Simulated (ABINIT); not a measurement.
# Beyond one shot: CaF2 (Fluorite), part 3 of 3

Aim: iterate the self-energy on CaF2 (Fluorite) and follow the gap from cycle to cycle.

ABINIT 10.8.3; PBE and many-body steps on it, plane waves. Known limits of the many-body steps: not at the basis limit; coarse k mesh.

So far. Step 10 (evGW, cycle 1): Against G0W0 in ABINIT (4×4×4 mesh, 118 bands, screening to 163.3 eV, Godby-Needs plasmon pole), the gap moves by +1.375 eV. Step 13 (evGW, cycle 2): Against the cycle before, the gap moves by +0.101 eV.

## (15) Screening, 4×4×4 mesh, 118 bands, screening to 163.3 eV

This step: RPA screening on PBE from quasiparticle energies, plane waves, norm-conserving pseudopotentials.

The input, run.abi:

```
acell 3*1.0 Angstrom
rprim 
  0.000000000000 2.731000000000 2.731000000000
  2.731000000000 0.000000000000 2.731000000000
  2.731000000000 2.731000000000 -0.000000000000
ntypat 2
znucl 20 9
natom 3
typat 1 2 2
xred 
  0.000000000000 0.000000000000 0.000000000000
  0.250000000000 0.250000000000 0.250000000000
  0.750000000000 0.750000000000 0.750000000000
pp_dirpath "pseudos"
pseudos "Ca.upf, F.upf"
ecut 36
ngkpt 4 4 4
nshiftk 1
shiftk 0 0 0
kptopt 1
chksymbreak 0
istwfk *1
occopt 1
irdwfk 1
optdriver 3
nband 118
ecuteps 6
inclvkb 2
awtr 1
symchi 1
irdqps 1
gwcalctyp 10
nqptdm 7
qptdm 
  0.2500000000 0.0000000000 0.0000000000
  0.5000000000 0.0000000000 0.0000000000
  0.2500000000 0.2500000000 0.0000000000
  0.5000000000 0.2500000000 0.0000000000
  -0.2500000000 0.2500000000 0.0000000000
  0.5000000000 0.5000000000 0.0000000000
  -0.2500000000 0.5000000000 0.2500000000
indata_prefix "in"
outdata_prefix "out"
tmpdata_prefix "tmp"
```

The input, mrgscr.stdin:

```
2
merged
q0_SCR
out_SCR
1
```

Started as:

```console
OMP_NUM_THREADS=1 mpirun -n 4 abinit run.abi > log; mrgscr < mrgscr.stdin
```

The log of the run:

```text
.Version 10.8.3 of ABINIT. v10.8.2 released Aug 2026.

 Symmetries : space group Fm -3 m (#225); Bravais cF (face-center cubic)
[... echo of the input left out ...]
== DATASET  1 ==================================================================
-   mpi_nproc: 4, omp_nthreads: 1 (-1 if OMP is not activated)

--- !DatasetInfo
iteration_state: {dtset: 1, }
dimensions: {natom: 3, nkpt: 8, mband: 118, nsppol: 1, nspinor: 1, nspden: 1, mpw: 2874, }
cutoff_energies: {ecut:  36.0, pawecutdg:  -1.0, }
[...]
q-point number  1        q = ( 0.250000, 0.000000, 0.000000) [r.l.u.]
--------------------------------------------------------------------------------
[... chi0 elements left out ...]
  Average fulfillment of the sum rule on Im[epsilon] for q-point    2 :     84.22  [%]

--------------------------------------------------------------------------------
  q-point number  2        q = ( 0.500000, 0.000000, 0.000000) [r.l.u.]
--------------------------------------------------------------------------------
[... chi0 elements left out ...]
  Average fulfillment of the sum rule on Im[epsilon] for q-point    3 :     77.97  [%]

 [... 5 further q-points ...]
```

The job ended after 24 s (4 MPI ranks of Arm Neoverse V1, shared host; peak memory 0.72 GiB; 96 s of CPU time).

Numbers from this step:

```
plasma frequency                    : 28.50 eV
plane waves in the screening matrix : 181
```

This screening reads the quasiparticle levels of the cycle before.

## (16) evGW, cycle 3

This step: evGW on PBE, plane waves, norm-conserving pseudopotentials.

Edit run.abi of step 15 so:

```diff
@@ -24,12 +24,10 @@
 irdwfk 1
-optdriver 3
+optdriver 4
 nband 118
-ecuteps 6
-inclvkb 2
-awtr 1
-symchi 1
-irdqps 1
 gwcalctyp 10
-nqptdm 7
-qptdm 
+ecutsigx 36
+symsigma 1
+nkptgw 8
+kptgw 
+  0.0000000000 0.0000000000 0.0000000000
   0.2500000000 0.0000000000 0.0000000000
@@ -41,2 +39,15 @@
   -0.2500000000 0.5000000000 0.2500000000
+bdgw 
+  7 18
+  7 18
+  7 18
+  7 18
+  7 18
+  7 18
+  7 18
+  7 18
+ecuteps 6
+irdscr 1
+ppmodel 1
+irdqps 1
 indata_prefix "in"
```

Started as:

```console
OMP_NUM_THREADS=1 mpirun -n 4 abinit run.abi > log
```

The log of the run:

```text
.Version 10.8.3 of ABINIT. v10.8.2 released Aug 2026.

 Symmetries : space group Fm -3 m (#225); Bravais cF (face-center cubic)
[... echo of the input left out ...]
== DATASET  1 ==================================================================
-   mpi_nproc: 4, omp_nthreads: 1 (-1 if OMP is not activated)

--- !DatasetInfo
iteration_state: {dtset: 1, }
dimensions: {natom: 3, nkpt: 8, mband: 118, nsppol: 1, nspinor: 1, nspden: 1, mpw: 2874, }
cutoff_energies: {ecut:  36.0, pawecutdg:  -1.0, }
[...]
.  kptgw no:  3; Maximum DeltaE = (   0.004  -0.000) for band index:  5
[...]
.  kptgw no:  7; Maximum DeltaE = (   0.003  -0.000) for band index:  1
.  kptgw no:  8; Maximum DeltaE = (  -0.006   0.000) for band index: 12

== END DATASET(S) ==============================================================
================================================================================

 -outvars: echo values of variables after computation  --------
           etotal      0.0000000000E+00
            nband         118
             nkpt           8
          spgroup         225
 [... the other variables as echoed above ...]

 Calculation completed.
```

The job ended after 1.8 min (4 MPI ranks; peak memory 1 GiB).

This step gave:

* quasiparticle gap on the mesh: 11.75 eV
* gap of the density functional on the mesh: 7.332 eV
* k of the valence top: 0.5, 0.5, 0
* k of the conduction bottom: 0, 0, 0
* least direct quasiparticle gap on the computed points: 12.08 eV

Against the cycle before, the gap moves by +0.011 eV.

## (17) Screening, 4×4×4 mesh, 118 bands, screening to 163.3 eV

This step: RPA screening on PBE, plane waves, norm-conserving pseudopotentials.

The input, run.abi:

```
acell 3*1.0 Angstrom
rprim 
  0.000000000000 2.731000000000 2.731000000000
  2.731000000000 0.000000000000 2.731000000000
  2.731000000000 2.731000000000 -0.000000000000
ntypat 2
znucl 20 9
natom 3
typat 1 2 2
xred 
  0.000000000000 0.000000000000 0.000000000000
  0.250000000000 0.250000000000 0.250000000000
  0.750000000000 0.750000000000 0.750000000000
pp_dirpath "pseudos"
pseudos "Ca.upf, F.upf"
ecut 36
ngkpt 4 4 4
nshiftk 1
shiftk 0 0 0
kptopt 1
chksymbreak 0
istwfk *1
occopt 1
irdwfk 1
optdriver 3
nband 118
ecuteps 6
inclvkb 2
awtr 1
symchi 1
gwcalctyp 10
mbpt_sciss 5.764 eV
nqptdm 1
qptdm 
  0 0 0
indata_prefix "in"
outdata_prefix "out"
tmpdata_prefix "tmp"
```

The log of the run:

```text
.Version 10.8.3 of ABINIT. v10.8.2 released Aug 2026.

 Symmetries : space group Fm -3 m (#225); Bravais cF (face-center cubic)
[... echo of the input left out ...]
== DATASET  1 ==================================================================
-   mpi_nproc: 4, omp_nthreads: 1 (-1 if OMP is not activated)

--- !DatasetInfo
iteration_state: {dtset: 1, }
dimensions: {natom: 3, nkpt: 8, mband: 118, nsppol: 1, nspinor: 1, nspden: 1, mpw: 2874, }
cutoff_energies: {ecut:  36.0, pawecutdg:  -1.0, }
[...]
[... chi0 elements left out ...]
 For q-point:  0.000010 0.000020 0.000030
  dielectric constant =   1.8656
  dielectric constant without local fields =   1.9877

  Average fulfillment of the sum rule on Im[epsilon] for q-point    1 :     74.53  [%]
[... wings left out ...]
== END DATASET(S) ==============================================================
================================================================================

 -outvars: echo values of variables after computation  --------
           etotal      0.0000000000E+00
            nband         118
             nkpt           8
          spgroup         225
 [... the other variables as echoed above ...]

 Calculation completed.
```

Elapsed: 6.5 s, on 4 MPI ranks; peak memory 0.75 GiB.

This step gave:

```
ε∞ with local fields, on this mesh, along the program's q direction : 1.866
the same without local fields                                       : 1.988
plasma frequency                                                    : 28.50 eV
plane waves in the screening matrix                                 : 181
```

This screening uses the functional's bands under a rigid shift, the mean opening of the cycle before.

## (18) Screening, 4×4×4 mesh, 118 bands, screening to 163.3 eV

This step: RPA screening on PBE from quasiparticle energies, plane waves, norm-conserving pseudopotentials.

Edit run.abi of step 17 so:

```diff
@@ -30,7 +30,13 @@
 symchi 1
+irdqps 1
 gwcalctyp 10
-mbpt_sciss 5.764 eV
-nqptdm 1
+nqptdm 7
 qptdm 
-  0 0 0
+  0.2500000000 0.0000000000 0.0000000000
+  0.5000000000 0.0000000000 0.0000000000
+  0.2500000000 0.2500000000 0.0000000000
+  0.5000000000 0.2500000000 0.0000000000
+  -0.2500000000 0.2500000000 0.0000000000
+  0.5000000000 0.5000000000 0.0000000000
+  -0.2500000000 0.5000000000 0.2500000000
 indata_prefix "in"
```

mrgscr.stdin is that of step 15.

Started as:

```console
OMP_NUM_THREADS=1 mpirun -n 4 abinit run.abi > log; mrgscr < mrgscr.stdin
```

The log of the run:

```text
.Version 10.8.3 of ABINIT. v10.8.2 released Aug 2026.

 Symmetries : space group Fm -3 m (#225); Bravais cF (face-center cubic)
[... echo of the input left out ...]
== DATASET  1 ==================================================================
-   mpi_nproc: 4, omp_nthreads: 1 (-1 if OMP is not activated)

--- !DatasetInfo
iteration_state: {dtset: 1, }
dimensions: {natom: 3, nkpt: 8, mband: 118, nsppol: 1, nspinor: 1, nspden: 1, mpw: 2874, }
cutoff_energies: {ecut:  36.0, pawecutdg:  -1.0, }
[...]
q-point number  1        q = ( 0.250000, 0.000000, 0.000000) [r.l.u.]
--------------------------------------------------------------------------------
[... chi0 elements left out ...]
  Average fulfillment of the sum rule on Im[epsilon] for q-point    2 :     84.24  [%]

--------------------------------------------------------------------------------
  q-point number  2        q = ( 0.500000, 0.000000, 0.000000) [r.l.u.]
--------------------------------------------------------------------------------
[... chi0 elements left out ...]
  Average fulfillment of the sum rule on Im[epsilon] for q-point    3 :     77.98  [%]

 [... 5 further q-points ...]
```

Wall time 24 s (4 MPI ranks); peak memory 0.72 GiB; 95 s of CPU time.

Numbers from this step:

```
plasma frequency                    : 28.50 eV
plane waves in the screening matrix : 181
```

This screening reads the quasiparticle levels of the cycle before.

## (19) evGW, cycle 4

This step: evGW on PBE, plane waves, norm-conserving pseudopotentials.

Edit run.abi of step 18 so:

```diff
@@ -24,12 +24,10 @@
 irdwfk 1
-optdriver 3
+optdriver 4
 nband 118
-ecuteps 6
-inclvkb 2
-awtr 1
-symchi 1
-irdqps 1
 gwcalctyp 10
-nqptdm 7
-qptdm 
+ecutsigx 36
+symsigma 1
+nkptgw 8
+kptgw 
+  0.0000000000 0.0000000000 0.0000000000
   0.2500000000 0.0000000000 0.0000000000
@@ -41,2 +39,15 @@
   -0.2500000000 0.5000000000 0.2500000000
+bdgw 
+  7 18
+  7 18
+  7 18
+  7 18
+  7 18
+  7 18
+  7 18
+  7 18
+ecuteps 6
+irdscr 1
+ppmodel 1
+irdqps 1
 indata_prefix "in"
```

Started as:

```console
OMP_NUM_THREADS=1 mpirun -n 4 abinit run.abi > log
```

The log of the run:

```text
.Version 10.8.3 of ABINIT. v10.8.2 released Aug 2026.

 Symmetries : space group Fm -3 m (#225); Bravais cF (face-center cubic)
[... echo of the input left out ...]
== DATASET  1 ==================================================================
-   mpi_nproc: 4, omp_nthreads: 1 (-1 if OMP is not activated)

--- !DatasetInfo
iteration_state: {dtset: 1, }
dimensions: {natom: 3, nkpt: 8, mband: 118, nsppol: 1, nspinor: 1, nspden: 1, mpw: 2874, }
cutoff_energies: {ecut:  36.0, pawecutdg:  -1.0, }
[...]
.  kptgw no:  3; Maximum DeltaE = (   0.000   0.000) for band index:  1
[...]
.  kptgw no:  7; Maximum DeltaE = (   0.000   0.000) for band index:  2
.  kptgw no:  8; Maximum DeltaE = (  -0.001   0.000) for band index: 12

== END DATASET(S) ==============================================================
================================================================================

 -outvars: echo values of variables after computation  --------
           etotal      0.0000000000E+00
            nband         118
             nkpt           8
          spgroup         225
 [... the other variables as echoed above ...]

 Calculation completed.
```

The job ended after 1.8 min (4 MPI ranks; peak memory 1 GiB).

This step gave:

```
quasiparticle gap on the mesh                         : 11.76 eV
gap of the density functional on the mesh             : 7.332 eV
k of the valence top                                  : 0.5, 0.5, 0
k of the conduction bottom                            : 0, 0, 0
least direct quasiparticle gap on the computed points : 12.08 eV
```

Against the cycle before, the gap moves by +0.001 eV.

## (20) The runs together

Times are wall times on 4 MPI ranks of Arm Neoverse V1, shared host, good to a factor of about two. A run's time includes the screening step that it read.

```tsv
run	mesh	bands	screening cutoff (eV)	DFT gap (eV)	gap on the mesh (eV)	direct (eV)	ε∞ used	time
G0W0	4×4×4	118	163.3	7.332	10.268	10.590	2.18	37 s
evGW0, cycle 1	4×4×4	118	163.3	7.332	10.835	11.171	2.18	2.2 min
evGW0, cycle 2	4×4×4	118	163.3	7.332	10.787	11.110	2.18	2.2 min
evGW0, cycle 3	4×4×4	118	163.3	7.332	10.779	11.104	2.18	2.2 min
evGW, cycle 1	4×4×4	118	163.3	7.332	11.643	11.970	1.91	2.3 min
evGW, cycle 2	4×4×4	118	163.3	7.332	11.744	12.070	1.87	2.3 min
evGW, cycle 3	4×4×4	118	163.3	7.332	11.755	12.082	1.87	2.3 min
evGW, cycle 4	4×4×4	118	163.3	7.332	11.756	12.082	1.87	2.3 min
```

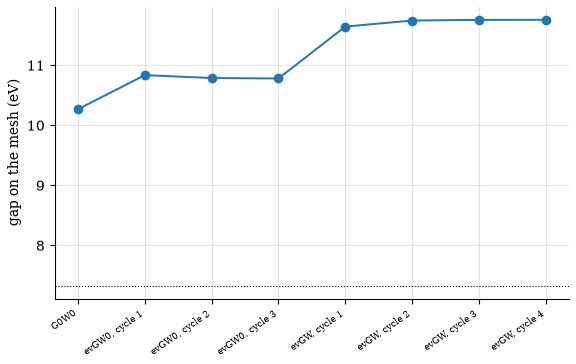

The gap through the cycles; the dotted line is the starting gap.

## (21) Results

```
G0W0           : 10.268 eV
evGW0, cycle 1 : 10.835 eV
evGW0, cycle 2 : 10.787 eV
evGW0, cycle 3 : 10.779 eV
evGW, cycle 1  : 11.643 eV
evGW, cycle 2  : 11.744 eV
evGW, cycle 3  : 11.755 eV
evGW, cycle 4  : 11.756 eV
known limits   : not at the basis limit; coarse k mesh
```

Only the bands that the input lists are updated; the others, empty or deep, keep the functional's energies or take a rigid shift. The evGW loop starts from the last levels of evGW0, so its cycles and time come on top of those. evGW0 ends at 10.78 eV, +0.51 eV from G0W0, after 3 cycles that took 5.3 min beside the first screening; the last moved the gap by 0.008 eV. evGW ends at 11.76 eV, +1.49 eV from G0W0, after 4 cycles that took 9.1 min beside the first screening; the last moved the gap by 0.001 eV. The first cycle of evGW0 takes the full correction, without the factor Z, so it overshoots the one-shot value. Bands and cutoff are finite, so the gap is not at the basis limit. The miss can reach some tenths of an eV and take either sign; the mesh is an error of its own. The 4×4×4 mesh is coarse for this cell, which bears on the long-range parts of exchange and screening. In the updated screening the q = 0 part is built from Kohn-Sham bands under a rigid shift, the other q from the quasiparticle levels.

[Paths, hosts, dates, memory and timing lines, banners, echoed tables and standing remarks are left out of the program output.]

[Logs are printed without paths, hosts, clocks, repeated set-up lines and the standing remarks that a program may print on its own settings, such as how far it seeks lower states.]

[Runs of the session that timed out or met a known fault of the program may be left out.]

[Hosts, paths, dates, database ids (printed as entryN), source tags and the programs' standing remarks are cut or masked in the printed files.]

[G0W0 gaps are taken among the corrected bands and points alone; a level outside them can change the order at an edge.]

[Where the unnamed code stands beside ABINIT at settings called matched, ABINIT's density can come from a denser mesh and the files from another edition; pairs whose starting gaps differed by over 0.03 eV were left out, so agreement reads better than it is.]
